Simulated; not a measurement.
# ZnSe (F-43m):V_Zn-H1, thermodynamic levels from a 64-atom cell

Wanted: the transition levels of a complex in ZnSe (F-43m), from a cell of 64 host atoms with 1 Zn taken out and 1 H put in.

Calculated with an electronic-structure code; place-levels on LDA runs: charge-transition levels and formation energies with image-charge correction and potential alignment at the atomic sites.

**1. Set-up**

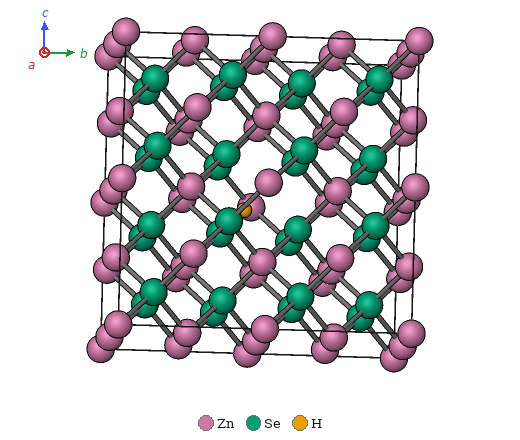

Start, viewed slightly off an axis; zinc pink, selenium teal, hydrogen orange. Bonds to atoms that aren't drawn are left out. Some periodic images of atoms are drawn too.

The cell holds 64 atoms: 31 Zn, 32 Se and 1 H. Cell: a = 11.133 Å, b = 11.133 Å, c = 11.133 Å, α = 90.0°, β = 90.0°, γ = 90.0°. It derives from ZnSe (space group F-43m). Nearest the centre at fractional (0.500, 0.500, 0.500): H64 at 0.95 Å, Se8 at 2.41 Å, Se46 at 2.41 Å, Se31 at 2.41 Å, Se53 at 2.41 Å, Zn27 at 3.94 Å, Zn19 at 3.94 Å, Zn12 at 3.94 Å.

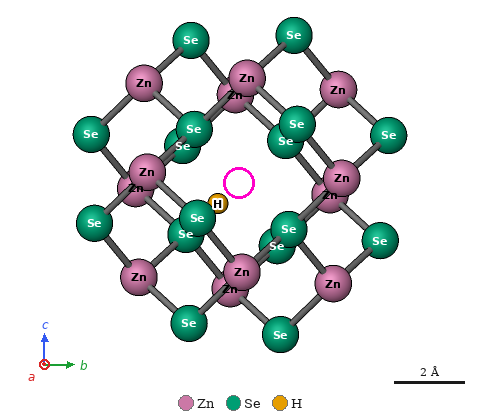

The atoms within 5 Å of the centre. A ring marks the centre wherever it is empty.

As a file:

```xyz
64
Lattice="11.1328 0.0000 0.0000 0.0000 0.0000 -11.1328 0.0000 11.1328 0.0000" Properties=species:S:1:pos:R:3 pbc="T T T"
Zn    0.0000    0.0000    0.0000
Zn    0.0000    2.7832   -2.7832
Zn    2.7832    2.7832    0.0000
Zn    2.7832    0.0000   -2.7832
Se    1.3916    4.1748   -1.3916
Se    1.3916    1.3916   -4.1748
Se    4.1748    1.3916   -1.3916
Se    4.1748    4.1748   -4.1748
Zn    0.0000    5.5664    0.0000
Zn    0.0000    8.3496   -2.7832
Zn    2.7832    8.3496    0.0000
Zn    2.7832    5.5664   -2.7832
Se    1.3916    9.7412   -1.3916
Se    1.3916    6.9580   -4.1748
Se    4.1748    6.9580   -1.3916
Se    4.1748    9.7412   -4.1748
Zn    0.0000    0.0000   -5.5664
Zn    0.0000    2.7832   -8.3496
Zn    2.7832    2.7832   -5.5664
Zn    2.7832    0.0000   -8.3496
Se    1.3916    4.1748   -6.9580
Se    1.3916    1.3916   -9.7412
Se    4.1748    1.3916   -6.9580
Se    4.1748    4.1748   -9.7412
Zn    0.0000    5.5664   -5.5664
Zn    0.0000    8.3496   -8.3496
Zn    2.7832    8.3496   -5.5664
Zn    2.7832    5.5664   -8.3496
Se    1.3916    9.7412   -6.9580
Se    1.3916    6.9580   -9.7412
Se    4.1748    6.9580   -6.9580
Se    4.1748    9.7412   -9.7412
Zn    5.5664    0.0000    0.0000
Zn    5.5664    2.7832   -2.7832
Zn    8.3496    2.7832    0.0000
Zn    8.3496    0.0000   -2.7832
Se    6.9580    4.1748   -1.3916
Se    6.9580    1.3916   -4.1748
Se    9.7412    1.3916   -1.3916
Se    9.7412    4.1748   -4.1748
Zn    5.5664    5.5664    0.0000
Zn    5.5664    8.3496   -2.7832
Zn    8.3496    8.3496    0.0000
Zn    8.3496    5.5664   -2.7832
Se    6.9580    9.7412   -1.3916
Se    6.9580    6.9580   -4.1748
Se    9.7412    6.9580   -1.3916
Se    9.7412    9.7412   -4.1748
Zn    5.5664    0.0000   -5.5664
Zn    5.5664    2.7832   -8.3496
Zn    8.3496    2.7832   -5.5664
Zn    8.3496    0.0000   -8.3496
Se    6.9580    4.1748   -6.9580
Se    6.9580    1.3916   -9.7412
Se    9.7412    1.3916   -6.9580
Se    9.7412    4.1748   -9.7412
Zn    5.5664    8.3496   -8.3496
Zn    8.3496    8.3496   -5.5664
Zn    8.3496    5.5664   -8.3496
Se    6.9580    9.7412   -6.9580
Se    6.9580    6.9580   -9.7412
Se    9.7412    6.9580   -6.9580
Se    9.7412    9.7412   -9.7412
H     5.0191    5.0191   -5.0191
```

The host's dielectric constants go in as inputs: 7.35 for the electrons alone, 9.84 with the ions, computed on the host (DFPT, PBEsol, on the LDA cell), and a cell off the functional's own equilibrium shifts the ionic part.

The cell's shortest repeat is 11.1 Å.

**2. What was run first**

A transition level is the Fermi level at which two charge states cost the same, so each charge needs its own total energy, at its own relaxed structure.

Each atom starts 0.05 Å or so off its site in a random direction: a symmetric start keeps its symmetry, and would miss off-centre moves and Jahn–Teller distortions. Forces are taken at the zone centre alone. The cell holds 1 electron more than the neutral one, with a uniform background that keeps it neutral on the whole.

The sampling was tested on the host first: at the k-points planned (1x1x1 Gamma-centred) its energy lies 0.044 eV an atom from the dense-mesh value, so the final energies take a denser sampling.

One of the inputs; charge, spin and start change from state to state.

File qm1.relax_smeared/input.yaml:

```yaml
crystal:
  lattice:
    - [5.56637731, 0.0, 0.0]
    - [0.0, 0.0, -5.56637731]
    - [0.0, 5.56637731, 0.0]
  atoms:
    - { symbol: Zn, position: [0.0, 0.0, 0.0] }
    - { symbol: Zn, position: [0.0, 0.5, 0.5] }
    - { symbol: Zn, position: [0.5, 0.0, 0.5] }
    - { symbol: Zn, position: [0.5, 0.5, 0.0] }
    - { symbol: Se, position: [0.25, 0.25, 0.75] }
    - { symbol: Se, position: [0.25, 0.75, 0.25] }
    - { symbol: Se, position: [0.75, 0.25, 0.25] }
    - { symbol: Se, position: [0.75, 0.75, 0.75] }
  supercell: [2, 2, 2]
  defects:
    - { vacancy: 56 }
    - { interstitial: { symbol: H, position: [0.450841, 0.450841, 0.450841] } }
total_charge: -1
basis:
  ecutwfc: 420
  xc_grid: 2
hamiltonian:
  xc: lda
kpoints:
  mp_grid: { grid: [1, 1, 1] }
scf:
  occupations: { method: fermi_dirac, width: 0.01 }
  max_iter: 100
output:
  forces: true
  charged_corrections:
    epsilon: 7.35
    static_epsilon: 9.84
    defect_position: [0.5, 0.5, 0.5]
relax:
  f_tol: 0.01
  max_steps: 80
  random_displacement: { amplitude: 0.05, seed: 9884 }
checkpoint:
  write: "../qm1.relax_smeared.run"
  compress: false
  write_wavefunctions: true
  write_every: 100000
```

Started as:

```
$ dft run input.yaml --threads 4 --pin off --max-ram 14131MiB --backend cpu --events-out ev --progress --plain --runs-dir out
```

The relaxed structure is kept and the sampling changed to a 2×2×2 shifted mesh.

The run of this state that the levels use, under LDA:

File qm1.point/input.yaml:

```yaml
crystal:
  checkpoint: "../qm1.relax_smeared.run"
  host: checkpoint
total_charge: -1
basis:
  ecutwfc: 420
  xc_grid: 2
hamiltonian:
  xc: lda
kpoints:
  mp_grid: { grid: [2, 2, 2], shift: [0.5, 0.5, 0.5] }
scf:
  occupations: { method: fermi_dirac, width: 0.01 }
  max_iter: 100
output:
  forces: true
  eigenvalues: true
  charged_corrections:
    epsilon: 7.35
    static_epsilon: 9.84
    defect_position: [0.5, 0.5, 0.5]
  eigenstates: { localisation: true }
  populations: true
  band_densities: [{ bands: [v1, v1] }, { bands: [c1, c1] }]
  write_density: true
  write_potential: true
  volumetric_format: npy
checkpoint:
  write: "../qm1.point.run"
  compress: false
  write_wavefunctions: false
  write_every: 100000
```

Relaxations under LDA at the zone centre alone; times on 4 threads of Arm Neoverse V2, shared host:

```csv
charge,moment (μB),occupations,outcome,steps,largest displacement against the far atoms (Å),time
−1,0,fermi-dirac,converged,6,0.18,99 s
0,1,fermi-dirac,converged,5,0.17,3.6 min
```

Single points under LDA at a 2×2×2 shifted mesh; times on 4 threads of Arm Neoverse V2, shared host:

```csv
charge,moment (μB),occupations,outcome,time
−1,0,fermi-dirac,converged,5.4 min
0,1,fermi-dirac,converged,11 min
```

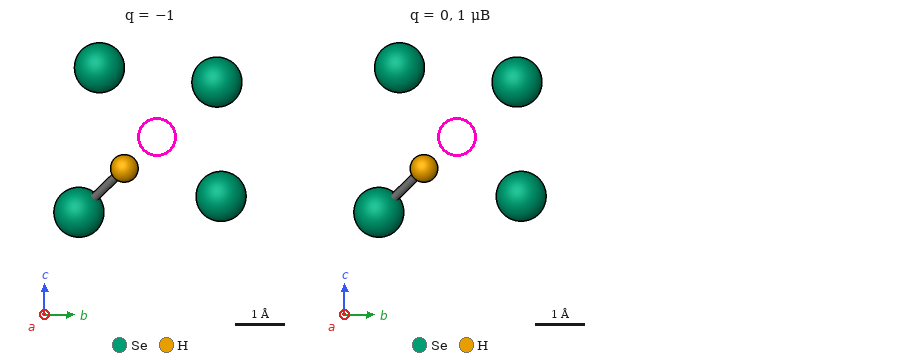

The structures near the centre after relaxation with LDA, by charge. A ring marks the centre wherever it is empty. Bonds to atoms that aren't drawn are left out.

Distances (Å) from the ideal centre to the nearest atoms after relaxation with LDA:

```csv
charge,moment (μB),1.,2.,3.,4.,5.,6.
−1,0,H 1.08,Se 2.23,Se 2.24,Se 2.24,Se 2.58,Zn 3.84
0,1,H 1.08,Se 2.24,Se 2.24,Se 2.24,Se 2.58,Zn 3.84
```

**3. place-levels, LDA**

A charged cell interacts with its images and the background, and its potential has another zero than the host's. place-levels removes the first by a point-charge model, screened by the static dielectric constant since the ions have relaxed around the charge, and the second by comparing potentials at atoms far from the defect.

The host is a run of the defect-free crystal in the same cutoffs, grids and k-points, so that basis and sampling errors cancel in part in the differences. Its band edges come from a run of the primitive cell that searches the zone for them. Chemical potentials are energies per atom of Zn (hcp) and H (H2 molecule), run with the same functional and cutoff.

File levels.point.yaml:

```yaml
host:
  run: host.point.run
  levels_from: { run: edges.point.run }
states: [qm1.point.run, q0_M1.point.run]
geometry_from:
  qm1.point.run: qm1.relax_smeared.run
  q0_M1.point.run: q0_M1.relax_smeared.run
chemical_potentials:
  Zn:
    energy: -3246.255129
    dataset: "<sha256 of the dataset>"
  H:
    energy: -15.478237
    dataset: "<sha256 of the dataset>"
epsilon: 7.35
static_epsilon: 9.84
vertical:
  - { from: qm1.point.run, to: qm1.point_neutral.run }
```

Started as:

```
$ dft place-levels levels.point.yaml -- --threads 4 --pin off --max-ram 14131MiB
```

Numbers of over 12 decimals in the logs are rounded to 6 here.

Log:

```text
[... repeated set-up lines and file paths are left out, and long positions are rounded to six places ...]
(0/-1) 0.114 eV above the valence edge, 1.139 eV under the conduction edge
formation energy of charge 0: +2.377 eV with the Fermi level at the valence edge
formation energy of charge -1: +2.491 eV with the Fermi level at the valence edge
vertical -1 to 0: no energy, since no alignment is typed
  the change from vertical[0].from (qm1.point.run) to vertical[0].to (qm1.point_neutral.run): by its potential at epsilon 7.35 it stands at 0.595 0.595 0.596, with an rms radius of about 6.1 Å (3.5 3.5 3.5 Å across the planes of the cell's vectors); [...]
  edges by lda of host.levels_from (edges.point.run), its mesh sampled to repeats of 35.42 Å (the valence edge +0.170 eV and the conduction edge -1.026 eV from those of the host's own run), gap 1.253 eV; the host is sampled to repeats of 31.49 Å
  the defect's cells are sampled to repeats of 31.49 Å, like sampling
  charge 0: +0.007 eV for its dipole among its images, +0.000 omitted
  states[1] (q0_M1.point.run): levels filled in part (TS 0.006 eV): its energy is of no whole electron's
  charge -1: -272946.7365 eV with its correction of +0.330 eV, at epsilon 9.84, aligned at sites: -0.1317 eV, mean over 35 atomic sites at or beyond 5.57 Å from the defect at [0.5000, 0.5000, 0.5000], with +0.000000 for the charge's moments and without [...]
  of states[1] (q0_M1.point.run): its displacements don't fall off away from the defect: farther atoms stand 0.017 Å off the host's places. [...]
  of states[0] (qm1.point.run): it parts from the run at its places by a charge that spreads by about 3.5 Å along one vector (1.9 Å or more is wide), by its potential at epsilon 7.35, taken for that of held ions (one typed too small widens it), where the cell [...]
  of vertical[0].from (qm1.point.run): its displacements don't fall off away from the defect: farther atoms stand 0.016 Å off the host's places. [...]
  vertical[0].to (qm1.point_neutral.run): levels filled in part (TS 0.006 eV): its energy is of no whole electron's
  of vertical[0].to (qm1.point_neutral.run): its displacements don't fall off away from the defect: farther atoms stand 0.016 Å off the host's places. [...]
```

Elapsed: 0.21 s, on 4 threads of Arm Neoverse V2, shared host.

Levels between the charges placed, in eV above the valence top:

```csv
,gap (eV),(0/−1)
LDA,1.25,0.11
```

Corrections by state:

```csv
charge,moment (μB),image terms and alignment (eV),band filling (eV),ε used,"over the lowest of its charge, as the program ranks them, band filling apart (eV)"
0,1.0,0.007,-,-,0.000
−1,0.0,0.330,-,9.84,0.000
```

The charged structures listed were also run neutral, and place-levels reads from each pair, by the potential or the spins, how wide the charge is by which they differ; that can be the carrier of either run.

```csv
charge,rms radius (Å),spread where it is widest against the cell (Å),wide from (Å),reading
−1,6.1,3.50,1.93,wide
```

The neutral runs of these pairs need not share the spin of the lowest neutral state, and very wide values only mean spread over the cell.

From the program's caveats on the states, each cut to its opening words:

- charge 0 (1 μB): its displacements don't fall off away from the defect: farther atoms stand 0.017 Å off the host's places
- charge −1: it parts from the run at its places by a charge that spreads by about 3.5 Å along one vector (1.9 Å or more is wide), by its potential at epsilon 7.35, taken [...]
- charge −1: its displacements don't fall off away from the defect: farther atoms stand 0.016 Å off the host's places

Chemical potentials of the elements' reference phases, run alike. Formation energies (elemental references), with the Fermi level at the valence top and at the conduction bottom (gap 1.25 eV):

```csv
charge,at valence top (eV),at conduction bottom (eV),correction included (eV)
0,2.38,2.38,0.01
−1,2.49,1.24,0.33
```

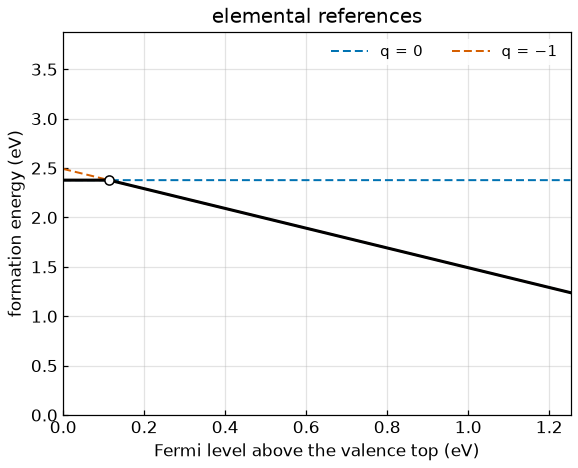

Formation energy against Fermi level; the thick line follows the lowest charge state and circles mark the transition levels.

The charge transition levels (eV, zero at the valence-band top of the host):

```csv
,conduction bottom,valence top
V_Zn-H1,1.25,0.00
```

```csv
,level,energy (eV)
V_Zn-H1,(0/−1),0.11
```

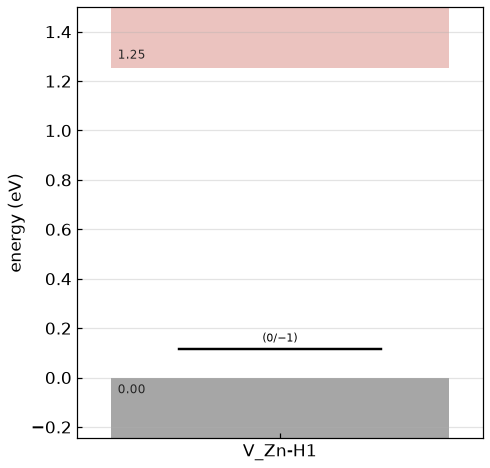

Charge transition levels. Shaded: valence and conduction bands.

**4. Effect of the sampling**

The relaxations' own energies give the levels at their sampling, for comparison.

File levels.relax_mesh.yaml:

```yaml
host:
  run: host.relax.run
  levels_from: { run: edges.relax.run }
states: [qm1.relax_smeared.run, q0_M1.relax_smeared.run]
chemical_potentials:
  Zn:
    energy: -3246.255129
    dataset: "<sha256 of the dataset>"
  H:
    energy: -15.478237
    dataset: "<sha256 of the dataset>"
```

Started as:

```
$ dft place-levels levels.relax_mesh.yaml -- --threads 4 --pin off --max-ram 14131MiB
```

Log:

```text
(0/-1) 0.301 eV above the valence edge, 0.951 eV under the conduction edge
formation energy of charge 0: +2.142 eV with the Fermi level at the valence edge
formation energy of charge -1: +2.443 eV with the Fermi level at the valence edge
  edges by lda of host.levels_from (edges.relax.run), its mesh sampled to repeats of 35.42 Å (the valence edge -0.036 eV and the conduction edge -0.015 eV from those of the host's own run), gap 1.253 eV; the host is sampled to repeats of 11.13 Å
[... the lines on each state left out ...]
```

Wall time 0.09 s (4 threads).

Levels between neighbouring charges, in eV above the valence top:

```csv
,gap (eV),(0/−1)
the zone centre alone,1.25,0.30
a 2×2×2 shifted mesh,1.25,0.11
```

Going from the zone centre alone to a 2×2×2 shifted mesh moves the levels that carry no band-filling term by up to 0.19 eV and formation energies against the elements by up to 0.24 eV.

**5. Outcome**

| Quantity | Value |
| --- | --- |
| gap of the host | 1.25 eV (LDA) |
| level (0/minus 1) | 0.11 eV above the valence top |
| lowest of the charges placed, just above the valence top (0.02 eV) | 0 |
| lowest of the charges placed, just below the conduction bottom (0.02 eV) | −1 |
| lowest formation energy at mid-gap of the charges run, elemental references | 1.86 eV |

What this shows: Of the charges placed (−1 and 0), the lowest changes at 0.11 eV (0/−1) above the valence top, in a gap of 1.25 eV. (0/−1) lies nearer to a band edge than the share of the finite-size correction in it (0.32 eV), and that correction holds for a localised charge alone. (0/−1) lies 0.11 eV from a band edge, less than the doubt on such levels. Charges above 0 and below −1 were not placed, so these runs say nothing of levels that involve them. States placed: 0 at 1 μB; −1 at 0 μB. Other spin states or structures, where not listed, weren't placed. H is taken at its element; compounds, which aren't counted here, bound the chemical potentials and would shift these formation energies. Going from the zone centre alone to a 2×2×2 shifted mesh moves the levels that carry no band-filling term by up to 0.19 eV and formation energies against the elements by up to 0.24 eV. Keep in mind: LDA makes the gap too small and tends to spread out bound carriers.

[Logs are printed without paths, hosts, clocks, repeated set-up lines and the standing remarks that a program may print on its own settings, such as how far it seeks lower states.]

[Hosts, paths, dates, database ids (printed as entryN), source tags and the programs' standing remarks are cut or masked in the printed files.]

[Where a table of states has a column of steps, it counts the stored structures, which are thinned; the runs took as many ionic steps or more.]

[A defect's name tells the site on which it was built; relaxed atoms can leave that site.]

[For some hosts the program warned that the k-mesh of the response run may be too coarse for force constants and the static dielectric constant; such warnings are not shown here.]
